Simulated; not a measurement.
# Te2Pd (P-3m1): electron–phonon coupling and resistivity

The plan: relax Te2Pd (P-3m1), check its phonons, and, if the lattice is stable, compute its Eliashberg function and ρ(T).

Method: DFT PBEsol, scalar-relativistic, plane waves, PAW.

Experimental background.

For PdTe2 (modified Bridgman single crystal, RRR about 75), “Heat capacity evidence for conventional superconductivity in the Type-II Dirac semi-metal PdTe2” (2018, arxiv:1801.03288) gives, by electrical transport: in-plane resistivity at 300 K (in ab-plane, zero field) 70 μΩ cm.

For PdTe2 (pristine single crystal), “Anomalous charge transport of superconducting CuxPdTe2 under high pressure” (2021, arxiv:2106.05613) gives, by relaxation calorimetry: Sommerfeld coefficient γ (electronic specific heat coefficient from linear fit of Cp/T vs T^2) 5.46 ± 0.07 mJ/(mol K²).

## (1) Set-up

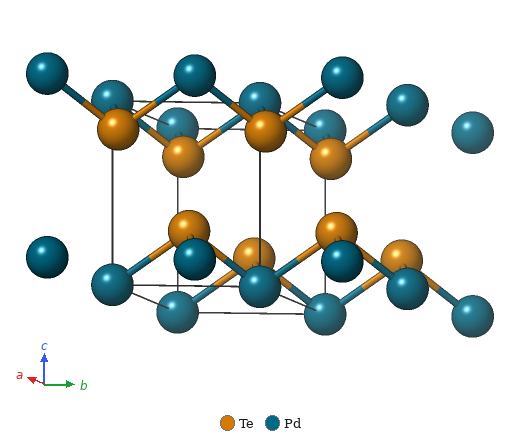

The cell as given, from a free direction (tellurium orange, palladium blue). 2×2×1 cells are drawn. Bonds to atoms that aren't drawn are left out. Some periodic images of atoms are drawn too.

Coordinates:

```cif
data_structure
_symmetry_space_group_name_H-M 'P-3m1'
_symmetry_Int_Tables_number 164
_cell_length_a 4.0365
_cell_length_b 4.0365
_cell_length_c 5.1262
_cell_angle_alpha 90.000
_cell_angle_beta 90.000
_cell_angle_gamma 120.000
_cell_volume 72.33
loop_
_atom_site_label
_atom_site_type_symbol
_atom_site_symmetry_multiplicity
_atom_site_Wyckoff_symbol
_atom_site_fract_x
_atom_site_fract_y
_atom_site_fract_z
_atom_site_occupancy
Te1 Te 2 d 0.33333 0.66667 0.25000 1
Pd1 Pd 1 a 0.00000 0.00000 0.00000 1
```

## (2) A first look on a coarse mesh

One cheap point first: pressure, gap and cost.

Contents of input.yaml:

```yaml
crystal:
  lattice:
    - [4.0365, 0.0, 0.0]
    - [-2.01825, 3.4957115424, 0.0]
    - [0.0, 0.0, 5.1262]
  atoms:
    - { symbol: Te, position: [0.3333333333, 0.6666666667, 0.25] }
    - { symbol: Te, position: [0.6666666667, 0.3333333333, 0.75] }
    - { symbol: Pd, position: [0.0, 0.0, 0.0] }
kpoints:
  mp_grid: { grid: [6, 6, 4] }
hamiltonian:
  xc: pbesol
scf:
  occupations: { method: gaussian, width: 0.1 }
output:
  forces: true
  stress: true
  eigenvalues: true
```

Launch:

```bash
> dft run input.yaml --threads 8 --pin off --max-ram 16384MiB --backend cpu --events-out ev --progress --plain --runs-dir out
```

Numbers of over 12 decimals in the logs are rounded to 6 here.

Log:

```text
[the first part of the log is left out]
Entropy (-TS):   -0.009810 eV (-3.270 meV/atom)
Fermi energy:    13.076799 eV
--- Per-component energies (eV) ---
  E_band       = -685.801569
  E_kinetic    = 878.357347
  E_local      = -4855.778060  (includes V_loc(G=0)·N_el)
  E_nonlocal   = -397.108628
  E_hartree    = 2600.715255
  E_xc         = -416.433676
  E_vxc        = -422.211448  (∫ρ·V_xc dr)
  E_paw        = -12854.531039  (= ΣΔE_a)
  E_vpaw       = -1090.492132  (= ΣTr[D̂ρ^β])
  E_aug_tail   = -0.000129  (compensation charges beyond the density's cutoff)
  E_ewald      = -5666.981118
  E_core_change = 1.052154  (= ΣΔE_core)
  E_smearing   = -0.009810  (= −TS)
  E_closure    = 0.000000  (closes the sum)
  Σ components = -20710.717704   (vs F -20710.717704, Δ=0.00e0)
--- Forces (eV/Å), atoms counted from 1 ---
  atom   1  Te     0.00000000    -0.00000000     0.72582432
  atom   2  Te    -0.00000000     0.00000000    -0.72582432
  atom   3  Pd    -0.00000000     0.00000000     0.00000000
  max |Σ_I F_I| component: 2.89e-19 eV/Å
--- Stress (GPa, compression-positive) ---
        2.533987      -0.000000      -0.000000
       -0.000000       2.533987       0.000000
       -0.000000       0.000000       1.994017
  P = ⅓ Tr σ = 2.3540 GPa (23.540 kbar)
--- Band table (eV; the first three rows and the last of 24) ---
  k-point 0: bands = ["-72.3127", "-38.1175", "-38.1175", "-37.9860", "-24.3278", "-24.3278", "-24.3227", "-24.3175", "-24.3026", "-24.3026", "-24.2911", "-24.2911", "-24.2882", "-24.2882", "-0.7506", "2.6697", "6.7260", "7.5248", "7.5248", "9.3320", "9.3320", "10.6059", "12.7873", "12.7873", "13.8463", "13.8463", "14.7514", "15.9202", "18.1418", "19.2677"]
  k-point 1: bands = ["-72.3127", "-38.1175", "-38.1175", "-37.9860", "-24.3248", "-24.3248", "-24.3219", "-24.3182", "-24.3077", "-24.3077", "-24.2911", "-24.2911", "-24.2861", "-24.2861", "-0.4637", "1.8544", "7.5668", "7.5668", "7.7308", "9.3164", "9.3164", "10.7042", "12.4083", "12.4083", "13.5439", "14.3852", "14.3852", "16.4440", "18.7793", "18.7793"]
  k-point 2: bands = ["-72.3127", "-38.1175", "-38.1175", "-37.9860", "-24.3202", "-24.3198", "-24.3170", "-24.3170", "-24.3170", "-24.3170", "-24.2911", "-24.2911", "-24.2847", "-24.2847", "0.0951", "0.9064", "7.6102", "7.6102", "8.7540", "9.3027", "9.3027", "11.0819", "12.0977", "12.1455", "12.1455", "14.8621", "14.8621", "17.4930", "18.3345", "18.3345"]
  k-point 23: bands = ["-72.3126", "-38.1195", "-38.1195", "-37.9858", "-24.3248", "-24.3248", "-24.3171", "-24.3156", "-24.3088", "-24.3088", "-24.2890", "-24.2882", "-24.2882", "-24.2856", "1.5062", "1.5062", "7.1437", "7.1437", "8.0253", "9.0925", "9.0925", "9.2539", "9.5775", "10.2684", "10.2684", "15.4316", "15.4316", "20.1398", "20.2248", "20.2248"]
```

Wall time 0.74 s (8 threads of Arm Neoverse V1, shared host); peak memory 0.42 GiB; 4 s of CPU time.

Numbers from this step:

```
pressure          : 2.354 GPa
volume per atom   : 24.11 Å³
metallic on mesh  : yes
gap on the k-mesh : 0 eV
```

The start is at 2.4 GPa on this mesh and has no gap.

## (3) Rough relaxation

Large forces or a large pressure at the start call for a first relaxation with loose thresholds.

Changes to input.yaml since step 2:

```diff
@@ -19 +19,6 @@
   eigenvalues: true
+relax:
+  adjacent_minimum: "off"
+  f_tol: 0.05
+  max_steps: 80
+  cell: { stress_tol: 0.5 }
```

Log:

```text
[...]
Crystal: 3 atoms, lattice volume = 72.333 Å³
Basis set: ecut = 420 eV, 1409 PW (Γ), exchange–correlation on 54×54×72 points (8 copies of the dense FFT grid, shifted against one another)
Bands: 30, of which v1, the nominal top of the filled ones, is band 25 counted from 1 (24 counted from 0)
Symmetry: 12 space group operations
[...]
k-points: 24 of 144
[...]
SCF iter   1: F=—  HF=-20710.725304 eV  |F-HF|=—  |Δ(HF+E_count)|=         —  Δρ=7.24e-3  dr2=4.78e-2  ethr=1.77e-3  ⟨swp⟩=6.3  Hψ=3114  notcnv=0
[...]
SCF iter   7: F=-20710.717704 eV  HF=-20710.717704 eV  |F-HF|=2.61e-9  |Δ(HF+E_count)|=   2.16e-8  Δρ=2.99e-6  dr2=6.81e-9  ethr=1.83e-10  ⟨swp⟩=2.8  Hψ=2688  notcnv=0
SCF 1 converged in 7 iterations: F = -20710.717704 eV  dr2 = 6.81e-9
[...]
relax step   1: F+E_penalty+E_count = -20710.71770420 eV  Δ(F+E_penalty+E_count) = +0.000e0 eV  max|allowed force component| = 7.258e-1 eV/Å  Δτ_max = 0.0000 Å  P = +2.354 GPa  Ω = 72.333 Å³  (7 SCF iters, dr2 threshold 1.00e-7 eV, accepted)
Crystal: 3 atoms, lattice volume = 71.508 Å³
Basis set: ecut = 420 eV, 1397 PW (Γ), exchange–correlation on 54×54×72 points (8 copies of the dense FFT grid, shifted against one another)
[...]
iter 1 solved again at ethr=1.40e-4 eV; its pass at ethr=3.10e-3 eV (dr2=7.02e-2 eV) is discarded
[...]
SCF iter   7: F=-20710.683210 eV  HF=-20710.683210 eV  |F-HF|=4.36e-8  |Δ(HF+E_count)|=   4.16e-8  Δρ=6.52e-6  dr2=6.39e-8  ethr=6.00e-10  ⟨swp⟩=6.3  Hψ=2929  notcnv=0
SCF 2 converged in 7 iterations: F = -20710.683210 eV  dr2 = 6.39e-8
relax step   2: F+E_penalty+E_count = -20710.68321016 eV  Δ(F+E_penalty+E_count) = +3.449e-2 eV  max|allowed force component| = 7.361e-1 eV/Å  Δτ_max = 0.1948 Å  P = -2.112 GPa  Ω = 71.508 Å³  energy of the carried Pulay correction = +2.015e-4 eV  (7 SCF iters, dr2 threshold 3.00e-7 eV, rejected (line search))
Crystal: 3 atoms, lattice volume = 72.021 Å³
[...]
SCF iter   8: F=-20710.766072 eV  HF=-20710.766072 eV  |F-HF|=5.89e-10  |Δ(HF+E_count)|=   3.03e-9  Δρ=1.06e-6  dr2=1.67e-9  ethr=6.00e-12  ⟨swp⟩=3.1  Hψ=2892  notcnv=0
SCF 3 converged in 8 iterations: F = -20710.766072 eV  dr2 = 1.67e-9
relax step   3: F+E_penalty+E_count = -20710.76607200 eV  Δ(F+E_penalty+E_count) = -4.837e-2 eV  max|allowed force component| = 1.519e-1 eV/Å  Δτ_max = 0.0958 Å  P = -0.591 GPa  Ω = 72.021 Å³  energy of the carried Pulay correction = +7.601e-5 eV  (8 SCF iters, accepted)
[...]
relax step   4: F+E_penalty+E_count = -20710.76940807 eV  Δ(F+E_penalty+E_count) = -3.336e-3 eV  max|allowed force component| = 3.437e-2 eV/Å  Δτ_max = 0.0142 Å  P = -0.023 GPa  Ω = 71.856 Å³  energy of the carried Pulay correction = +1.162e-4 eV  (6 SCF iters, dr2 threshold 3.00e-7 eV, accepted)
[...]
SCF iter   6: F=-20710.769295 eV  HF=-20710.769295 eV  |F-HF|=7.28e-12  |Δ(HF+E_count)|=  3.64e-12  Δρ=4.93e-8  dr2=2.45e-12  ethr=1.00e-12  ⟨swp⟩=2.5  Hψ=1942  notcnv=0
SCF 5 converged in 6 iterations: F = -20710.769295 eV  dr2 = 2.45e-12
relax step   5: F+E_penalty+E_count = -20710.76929495 eV  Δ(F+E_penalty+E_count) = +1.131e-4 eV  max|allowed force component| = 3.439e-2 eV/Å  Δτ_max = 0.0000 Å  P = -0.023 GPa  Ω = 71.856 Å³  stress off target by 8.19e-2 GPa  SCF on the basis re-selected at this cell (its energy is not comparable with the rows above)  (6 SCF iters)
basis re-selected at this cell: Δ(F+E_penalty+E_count) = +1.131e-4 eV, ΔP = +0.001 GPa vs the last step (what re-selecting the basis moved, of the pressure what is left beyond the Pulay correction that the steps carried, after the strain that the cell walked since its last selection, with what the two solves' SCF thresholds leave and, on support functions, any second-order correction that the steps lacked; it is no m [...]
SCF converged after 6 iterations
Free energy (F): -20710.769295 eV
[...]
Internal energy: -20710.761380 eV  (E = F + TS)
E sigma→0 (E₀):  -20710.765337 eV
Entropy (-TS):   -0.007915 eV (-2.638 meV/atom)
Fermi energy:    13.080513 eV
[...]
--- Forces (eV/Å), atoms counted from 1 ---
  atom   1  Te     0.00000000     0.00000000    -0.03438777
  atom   2  Te    -0.00000000    -0.00000000     0.03438777
  atom   3  Pd    -0.00000000     0.00000000     0.00000000
  max |Σ_I F_I| component: 9.47e-30 eV/Å
--- Stress (GPa, compression-positive) ---
        0.006847      -0.000000      -0.000000
       -0.000000       0.006847       0.000000
       -0.000000       0.000000      -0.081860
  P = ⅓ Tr σ = -0.0227 GPa (-0.227 kbar)
--- Band table (eV; the first three rows and the last of 24) ---
  k-point 0: bands = [... 21 lower, 10.6883, 12.9605, 12.9605, 13.6717, 13.6717, 14.9663, 15.9759, 18.1838, ... 1 higher]
  k-point 1: bands = [... 21 lower, 10.7725, 12.4027, 12.4027, 13.6750, 14.4017, 14.4017, 16.5407, 18.9347, ... 1 higher]
  k-point 2: bands = [... 21 lower, 11.1104, 12.0687, 12.0687, 12.1677, 14.9774, 14.9774, 17.6734, 18.4962, ... 1 higher]
  k-point 23: bands = [... 21 lower, 9.3740, 9.8442, 10.4424, 10.4424, 15.6403, 15.6403, 20.2586, 20.2884, ... 1 higher]
--- Relaxed structure (4 steps of the walk, 3 accepted, 1 SCFs on fresh bases) ---
  F+E_penalty+E_count = -20710.76929495 eV   max|allowed force component| = 3.439e-2 eV/Å   (the final SCF, on the basis selected at the relaxed cell)
  cell:  # Å, volume = 71.8560 Å³
    - [4.038672, 0.0, -2.128137027367537e-18]
    - [-2.019336, 3.497593, 1.0640685136837669e-18]
    - [-2.7026523051291577e-18, 0, 5.086926]
  atoms:
    - { symbol: Te, position: [0.333333, 0.666667, 0.265923] }
    - { symbol: Te, position: [0.666667, 0.333333, 0.734077] }
    - { symbol: Pd, position: [0, 0, -2.256022623615683e-19] }
```

Run time: 3 s. Hardware: 8 threads; peak memory 0.45 GiB.

Step by step:

```tsv
step	energy less that of the first step (eV)	largest force component (eV/Å)	pressure (GPa)	volume (Å³)
1	0.0000	0.7258	2.35	72.33
2	0.0345	0.7361	-2.11	71.51
3	-0.0484	0.1519	-0.59	72.02
4	-0.0517	0.0344	-0.02	71.86
5*	-0.0516	0.0344	-0.02	71.86
```

Relaxation steps marked * repeat the geometry before them on a plane-wave basis chosen anew for their cell, so energy and pressure can jump there. Relaxation step 2 was tried and not accepted.

The run keeps the 12 symmetry operations that it works with, so distortions that break them were not tested.

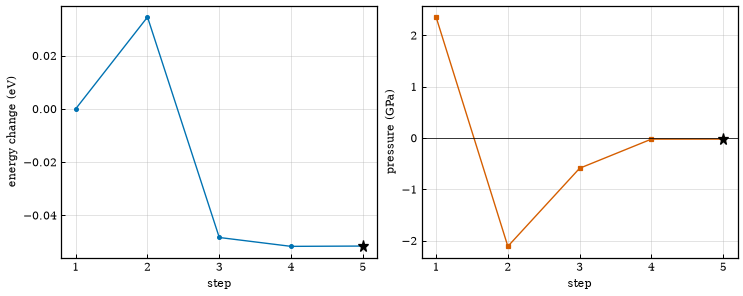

Energy and pressure along the relaxation. Stars mark steps on a basis chosen anew.

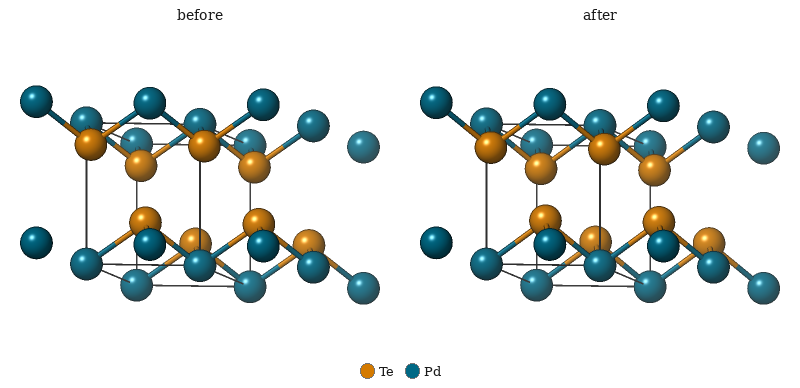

Before and after, at one scale. Bonds to atoms that aren't drawn are left out.

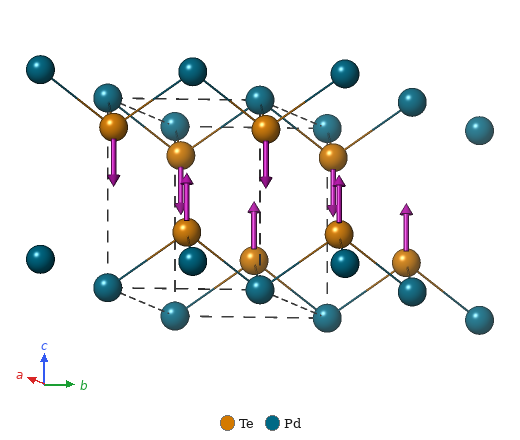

Displacements in the relaxation, exaggerated, measured against the changing cell; the longest in the cell stands for 0.08 Å. Bonds to atoms that aren't drawn are left out. 2×2×1 cells are drawn. Some periodic images of atoms are drawn too.

```tsv
conventional cell, symmetrised	before	after	change
a (Å)	4.037	4.039	+0.1 %
b (Å)	4.037	4.039	+0.1 %
c (Å)	5.126	5.087	-0.8 %
volume (Å³/atom)	24.11	23.95	-0.7 %
```

The atoms that moved most (Å, as changes of fractional coordinates times the final cell):

```tsv
atom	dx	dy	dz	length
Te1	0.000	0.000	0.081	0.081
Te2	0.000	0.000	-0.081	0.081
```

Final coordinates:

```
Te Pd
1.0
     4.03867    0.00000    0.00000
    -2.01934    3.49759    0.00000
     0.00000    0.00000    5.08693
Te Pd
2 1
Direct
  0.33333 0.66667 0.26592
  0.66667 0.33333 0.73408
  0.00000 0.00000 0.00000
```

This step gave:

```yaml
pressure: -0.02272 GPa
volume_per_atom: 23.95 Å³
```

The largest force is now 0.034 eV/Å and the largest stress component 0.082 GPa.

## (4) Relaxation

Lattice constant and positions set the bands and the force constants, so the cell is relaxed first.

Contents of input.yaml:

```yaml
crystal:
  lattice:
    - [4.0386724073, 0.0, 0.0]
    - [-2.0193362036, 3.4975929023, 0.0]
    - [0.0, 0.0, 5.0869261344]
  atoms:
    - { symbol: Te, position: [0.3333333333, 0.6666666667, 0.2659233645] }
    - { symbol: Te, position: [0.6666666667, 0.3333333333, 0.7340766355] }
    - { symbol: Pd, position: [0.0, 0.0, 0.0] }
kpoints:
  mp_grid: { grid: [9, 9, 6] }
hamiltonian:
  xc: pbesol
scf:
  occupations: { method: gaussian, width: 0.1 }
output:
  forces: true
  stress: true
  eigenvalues: true
  write_density: true
  write_potential: true
  elf: true
  volumetric_format: npy
relax:
  adjacent_minimum: "off"
  f_tol: 0.005
  max_steps: 80
  cell: { stress_tol: 0.05 }
```

Log:

```text
[the first part of the log is left out]
  E_paw        = -12854.531238  (= ΣΔE_a)
  E_vpaw       = -1090.511990  (= ΣTr[D̂ρ^β])
  E_aug_tail   = -0.000177  (compensation charges beyond the density's cutoff)
  E_ewald      = -5762.782004
  E_core_change = 1.052154  (= ΣΔE_core)
  E_smearing   = -0.004877  (= −TS)
  E_closure    = -0.000000  (closes the sum)
  Σ components = -20710.783632   (vs F -20710.783632, Δ=0.00e0)
--- Forces (eV/Å), atoms counted from 1 ---
  atom   1  Te    -0.00000000    -0.00000000    -0.00012474
  atom   2  Te     0.00000000     0.00000000     0.00012474
  atom   3  Pd     0.00000000     0.00000000     0.00000000
  max |Σ_I F_I| component: 2.71e-20 eV/Å
--- Stress (GPa, compression-positive) ---
       -0.003057       0.000000      -0.000000
        0.000000      -0.003057       0.000000
       -0.000000       0.000000      -0.000607
  P = ⅓ Tr σ = -0.0022 GPa (-0.022 kbar)
--- Band table (eV; the first three rows and the last of 62) ---
[...]
--- Relaxed structure (5 steps of the walk, 5 accepted, 1 SCFs on fresh bases) ---
[...]
cell:  # Å, volume = 71.7971 Å³
    - [4.047183, -2.8928215787830804e-11, -4.350988740596036e-19]
    - [-2.023592, 3.504964, -4.350988740542136e-19]
    - [-5.4803054328542835e-19, -9.492167450464258e-19, 5.061397]
  atoms:
    - { symbol: Te, position: [0.333333, 0.666667, 0.265607] }
    - { symbol: Te, position: [0.666667, 0.333333, 0.734393] }
    - { symbol: Pd, position: [0, 0, 0] }
```

The job ended after 7.3 s (8 threads; peak memory 0.53 GiB; 52 s of CPU time).

Relaxation path:

```tsv
step	energy less that of the first step (eV)	largest force component (eV/Å)	pressure (GPa)	volume (Å³)
1	0.0000	0.0179	-0.04	71.86
2	-0.0001	0.0545	0.04	71.91
3	-0.0004	0.0091	0.12	71.63
4	-0.0004	0.0084	-0.05	71.82
5	-0.0004	0.0001	0.00	71.80
6	-0.0004	0.0001	0.00	71.80
```

The log counts 1 steps on a newly chosen plane-wave basis, not all of them marked here; energy and pressure can jump at such steps.

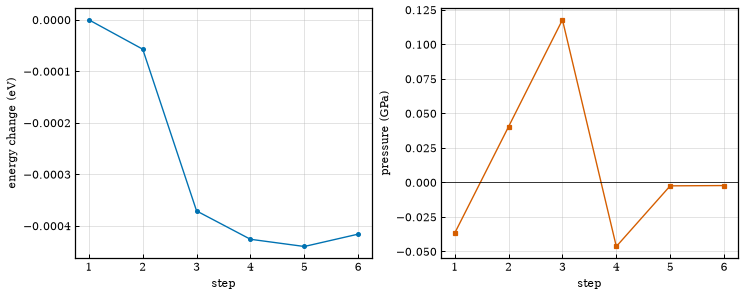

Energy and pressure along the relaxation.

```tsv
conventional cell, symmetrised	before	after	change
a (Å)	4.039	4.047	+0.2 %
b (Å)	4.039	4.047	+0.2 %
c (Å)	5.087	5.061	-0.5 %
volume (Å³/atom)	23.95	23.93	-0.1 %
```

The relaxed structure:

```xyz
3
Lattice="4.0472 0.0000 0.0000 -2.0236 3.5050 0.0000 0.0000 0.0000 5.0614" Properties=species:S:1:pos:R:3 pbc="T T T"
Te    0.0000    2.3366    1.3443
Te    2.0236    1.1683    3.7171
Pd    0.0000    0.0000    0.0000
```

This step gave:

```
pressure        : -0.002240 GPa
volume per atom : 23.93 Å³
```

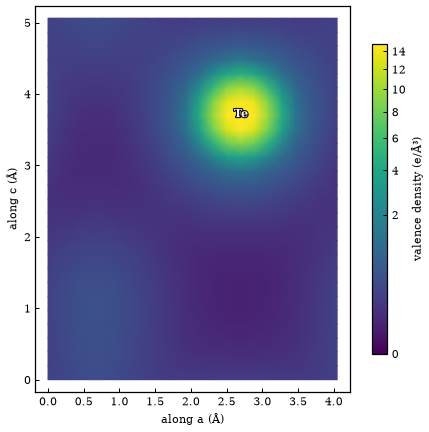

Valence density in the ac plane at fractional y = 0.333, with atoms of Te within 0.2 Å of it. It is the smooth field of the valence electrons, not physical close to the nuclei. The colour scale is stretched toward low values.

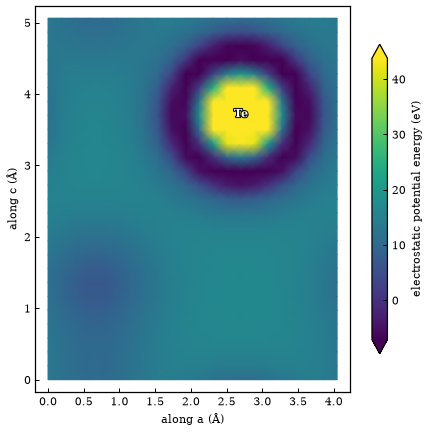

Electrostatic potential energy in the ac plane at fractional y = 0.333, with atoms of Te within 0.2 Å of it. With pseudopotentials it is smooth inside the atoms' cores, unlike the true potential.

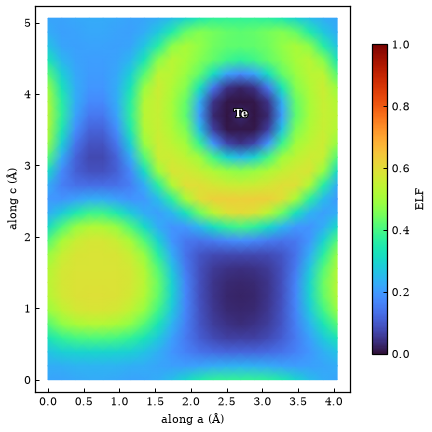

ELF in the ac plane at fractional y = 0.333, with atoms of Te within 0.2 Å of it. It is the smooth field of the valence electrons, not physical close to the nuclei.

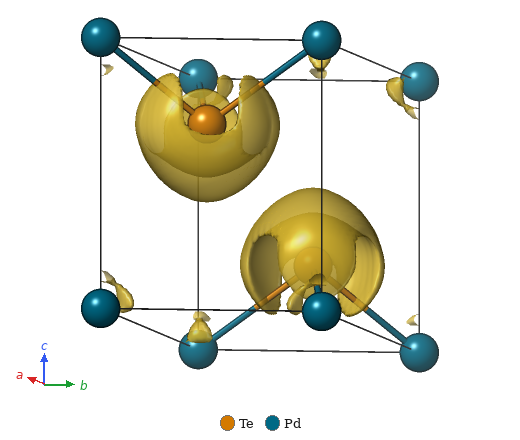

Surface of ELF = 0.55. Bonds to atoms that aren't drawn are left out.

The largest force is now 1.2e-4 eV/Å and the largest stress component 0.0031 GPa.

(Part 1 of 5 ends here.)

[Logs are printed without paths, hosts, clocks, repeated set-up lines and the standing remarks that a program may print on its own settings, such as how far it seeks lower states.]

[Hosts, paths, dates, database ids (printed as entryN), source tags and the programs' standing remarks are cut or masked in the printed files.]
